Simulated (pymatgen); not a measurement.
# Telling a substance by its powder lines

The powder pattern below belongs to one of these crystals of the rock salt type: CaO (a = 4.81 Å), NaF (a = 4.63 Å), NaCl (a = 5.64 Å) or KF (a = 5.35 Å). It was simulated for Cu Kα₁ radiation (1.5406 Å). Which one?

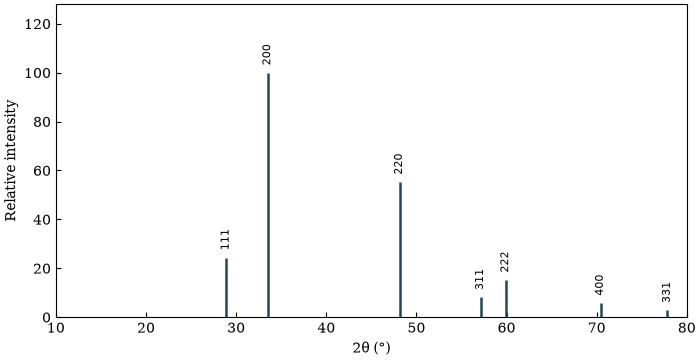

**Answer.** (220) stands at 2θ = 48.12°, so d = 1.5406 / (2 sin 24.060°) = 1.889 Å and a = d√8 = 5.34 Å. That is KF.

Measured cost: 1.4 s on 1 thread of Arm Neoverse V1, shared host (pymatgen, X-ray powder pattern, KF).
